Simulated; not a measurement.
# AlLi+ (doublet): correlated methods under varied settings

Aim: run AlLi+ (doublet) at one geometry under a spread of methods and options, and see what each costs and gives.

Method: the settings change from run to run; program: unnamed code, Gaussian basis.

33 further runs of the same task are left out: 9 for a known fault of the program, 8 that didn't finish, 16 set aside as unsound or not needed. Runs told in other sessions of the task aren't counted.

## 1. What is computed

The geometry is a PBE0/def2-TZVP stationary point (not a proven minimum) of the parent state, kept for this charge and spin.

2 atoms, charge 1, spin multiplicity 2.

Atoms are counted from 1 here; the program's logs count them from 0.

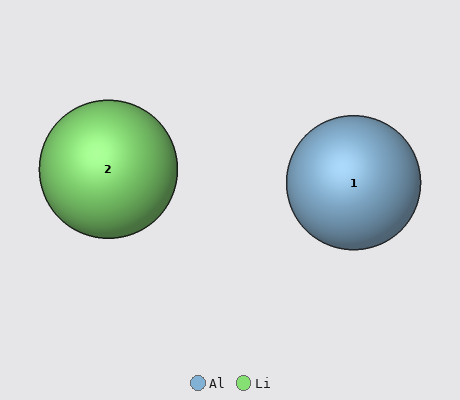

The structure; aluminium light blue, lithium green; atoms are numbered from 1 in the order of the file.

## 2. CISD/def2-TZVP

The input, in.yaml:

```yaml
crystal:
  periodic: [false, false, false]
  atoms:
    - {symbol: Al, position_ang: [0.000000, 0.000000, 0.000000]}
    - {symbol: Li, position_ang: [0.000000, 0.000000, 2.635300]}
basis:
  gaussian: {orbitals: def2-TZVP}
total_charge: 1
magnetization: {spin_polarized: false, initial_magnetization: 1}
correlation: {active_space: {ras: {orbitals: [7, 1, 43], electrons: 15, max_holes: 2, max_particles: 2}, fixed_orbitals: true}}
```

On the command line:

```sh
$ dft run in.yaml --threads 1 --pin off --events-out ev --progress --plain --max-ram 2393MiB
```

The log of the run:

```text
Functional definition: HF
  name "HF"
  cite "Fock, Z. Phys. 61, 126 (1930) doi:10.1007/BF01340294"
  parent pbe
  exchange = exact_x
  correlation = 0
378 factors; integrals over basis functions are off by at most 9.5e-4 eV
mean field evaluation 1: about -6779.3827 eV, gradient 4.3e0 eV
mean field evaluation 2: about -6779.3828 eV, gradient 4.3e0 eV
mean field evaluation 4: about -6779.5454 eV, gradient 5.4e-1 eV
mean field evaluation 8: about -6779.5536 eV, gradient 1.3e-2 eV
mean field evaluation 16: about -6778.6390 eV, gradient 5.9e-3 eV
mean field evaluation 32: about -6779.5527 eV, gradient 3.0e-1 eV
mean field -6779.55360211 eV, -249.1439995310 hartree, gradient 5.4e-6 eV, S^2 0.750000; 7 other end points of the search recorded, 0 dependent functions left out
reference -6779.55360211 eV, -249.1439995310 hartree; 8, 7 occupied and 43, 44 virtual orbitals, 378 factors
state -6784.85644090 eV, -249.3388752623 hartree
Total energy: -6784.85644090 eV, -249.3388752623 hartree
```

It took 6.5 s on 1 thread of Intel Xeon at 2.80GHz, shared host.

From the report: 65,583 determinants.

## 3. CCSDT(Q)/x2c-TZVPPall

The input, in.yaml:

```yaml
crystal:
  periodic: [false, false, false]
  atoms:
    - {symbol: Al, position_ang: [0.000000, 0.000000, 0.000000]}
    - {symbol: Li, position_ang: [0.000000, 0.000000, 2.635300]}
basis:
  gaussian: {orbitals: x2c-TZVPPall}
total_charge: 1
magnetization: {spin_polarized: false, initial_magnetization: 1}
hamiltonian: {xc: {name: r2SCAN}}
correlation: {method: ccsdt_q, electrons: outside_noble_gas}
```

Launched as before.

The log of the run, cut to the lines that bear on the results:

```text
Functional definition: r2SCAN
  name "r2SCAN"
  cite "Furness, Kaplan, Ning, Perdew & Sun, J. Phys. Chem. Lett. 11, 8208 (2020) doi:10.1021/acs.jpclett.0c02405"
  cite "Furness, Kaplan, Ning, Perdew & Sun, J. Phys. Chem. Lett. 11, 9248 (2020) doi:10.1021/acs.jpclett.0c03077"
  parent r2scan
[...]
739 factors; integrals over basis functions are off by at most 2.1e-7 eV
[...]
mean field -6805.20933314 eV, -250.0868302563 hartree, gradient 1.3e-6 eV, S^2 0.750000; 8 other end points of the search recorded, 0 dependent functions left out
[...]
6 core orbitals not correlated: weight in the atoms' cores, before any rotation towards them, 1.000 or more for the frozen orbitals, at most 0.000 for the correlated occupied ones
reference -6791.31766157 eV, -249.5763207424 hartree; 2, 1 occupied and 53, 54 virtual orbitals, 739 factors
second order -1.00078476 eV of doubles, -0.08476247 eV of singles
cycle   1  -1.32803934 eV  change   -2.4e-1 eV  update   5.8e-2
[...]
cycle  13  -1.50923575 eV  change    1.6e-7 eV  update   2.7e-7
perturbative correction 0.00000000 eV, 0.0000000000 hartree
Total energy: -6792.82689733 eV, -249.6317841333 hartree
Relativity: scalar
```

Run time: 13 s. Hardware: 1 thread of Intel Xeon at 2.80GHz, shared host; peak memory 0.31 GiB.

From the report: correlation -1.5092 eV; T1 0.029; largest double amplitude 0.09. The orbitals are Kohn-Sham ones, so correlation energy and T1 don't compare with those on Hartree-Fock orbitals.

## 4. CCSDTQ on ROHF/6-31G

The input, in.yaml:

```yaml
crystal:
  periodic: [false, false, false]
  atoms:
    - {symbol: Al, position_ang: [0.000000, 0.000000, 0.000000]}
    - {symbol: Li, position_ang: [0.000000, 0.000000, 2.635300]}
basis:
  gaussian: {orbitals: 6-31G}
total_charge: 1
magnetization: {spin_polarized: false, initial_magnetization: 1}
correlation: {method: ccsdtq, electrons: outside_noble_gas}
output: {forces: true}
```

Same command.

The log of the run, cut to the lines that bear on the results:

```text
Functional definition: HF
  name "HF"
  cite "Fock, Z. Phys. 61, 126 (1930) doi:10.1007/BF01340294"
  parent pbe
[...]
417 factors; integrals over basis functions are off by at most 1.6e-7 eV
[...]
mean field -6779.04026916 eV, -249.1251348933 hartree, gradient 1.4e-6 eV, S^2 0.750000; 7 other end points of the search recorded, 0 dependent functions left out
[...]
determinant -6779.04026916 eV, -249.1251348933 hartree, with singles and doubles -6779.92337625 eV, -249.1575884801 hartree
determinant -6778.10262280 eV, -249.0906770249 hartree, with singles and doubles -6778.93653444 eV, -249.1213227125 hartree
6 core orbitals not correlated: weight in the atoms' cores, before any rotation towards them, 1.000 or more for the frozen orbitals, at most 0.000 for the correlated occupied ones
reference -6779.04026916 eV, -249.1251348933 hartree; 2, 1 occupied and 14, 15 virtual orbitals, 417 factors
second order -0.49814957 eV of doubles, -0.03374796 eV of singles
cycle   1  -0.73165642 eV  change   -2.0e-1 eV  update   5.8e-2
[...]
cycle  13  -0.89520548 eV  change    2.6e-7 eV  update   2.5e-7
[...]
Total energy: -6779.93547465 eV, -249.1580330880 hartree
Atom 0 at     0.000000     0.000000     0.000000 Å, force     0.000000    -0.000000    -0.963981 eV/Å
Atom 1 at     0.000000     0.000000     2.635300 Å, force     0.000000    -0.000000     0.963981 eV/Å
Dipole moment:    -0.000000    -0.000000     1.250188 e Å
```

Run time: 28 s. Hardware: 1 thread of Intel Xeon at 2.80GHz, shared host.

From the report: correlation -0.8952 eV; T1 0.039; largest double amplitude 0.09.

## 5. CCSDT/x2c-TZVPPall

The input, in.yaml:

```yaml
crystal:
  periodic: [false, false, false]
  atoms:
    - {symbol: Al, position_ang: [0.000000, 0.000000, 0.000000]}
    - {symbol: Li, position_ang: [0.000000, 0.000000, 2.635300]}
basis:
  gaussian: {orbitals: x2c-TZVPPall}
total_charge: 1
magnetization: {spin_polarized: false, initial_magnetization: 1}
hamiltonian: {xc: {name: PBE}}
correlation: {method: ccsdt, electrons: outside_noble_gas}
accuracy: high
output: {forces: true}
```

Launched as before.

The log of the run, cut to the lines that bear on the results:

```text
Functional definition: PBE
  name "PBE"
  cite "Perdew, Burke & Ernzerhof, Phys. Rev. Lett. 77, 3865 (1996) doi:10.1103/PhysRevLett.77.3865"
  parent pbe
[...]
837 factors; integrals over basis functions are off by at most 3.9e-9 eV
[...]
mean field -6801.96129916 eV, -249.9674672092 hartree, gradient 3.5e-8 eV, S^2 0.750000; 5 other end points of the search recorded, 0 dependent functions left out
[...]
6 core orbitals not correlated: weight in the atoms' cores, before any rotation towards them, 1.000 or more for the frozen orbitals, at most 0.000 for the correlated occupied ones
reference -6791.17534684 eV, -249.5710907726 hartree; 2, 1 occupied and 53, 54 virtual orbitals, 837 factors
second order -1.00652518 eV of doubles, -0.10304153 eV of singles
cycle   1  -1.35393708 eV  change   -2.4e-1 eV  update   5.9e-2
[...]
cycle  21  -1.53790955 eV  change   2.4e-10 eV  update  3.4e-10
[...]
Total energy: -6792.71325640 eV, -249.6276079062 hartree
Relativity: scalar
Atom 0 at     0.000000     0.000000     0.000000 Å, force    -0.000000    -0.000000    -0.787667 eV/Å
Atom 1 at     0.000000     0.000000     2.635300 Å, force     0.000000     0.000000     0.787667 eV/Å
Dipole moment:     0.000000     0.000000     1.367341 e Å
```

It took 63 s on 1 thread of Intel Xeon at 2.80GHz, shared host; peak memory 0.69 GiB.

From the report: correlation -1.5379 eV; T1 0.036; largest double amplitude 0.09. The orbitals are Kohn-Sham ones, so correlation energy and T1 don't compare with those on Hartree-Fock orbitals.

## 6. The runs in one table

```
                                     level         correlated  functions  energy (eV)   time
                            CISD/def2-TZVP                all         51   -6784.8564  6.5 s
CCSDT(Q)/x2c-TZVPPall (on r2SCAN orbitals)  outside noble gas         61   -6792.8269   13 s
                      CCSDTQ on ROHF/6-31G  outside noble gas         22   -6779.9355   28 s
      CCSDT/x2c-TZVPPall (on PBE orbitals)  outside noble gas         61   -6792.7133   63 s
```

## 7. What came out

| quantity | value |
| --- | --- |
| runs | 4 |
| quickest | CISD/def2-TZVP, 6.5 s |
| slowest | CCSDT/x2c-TZVPPall (on PBE orbitals), 63 s |

What this shows: Total energies in different bases, with other cores or another treatment of relativity can't be set against each other. CCSDT/x2c-TZVPPall (on PBE orbitals) took 10 times as long as CISD/def2-TZVP; the jobs differ in more than the method.
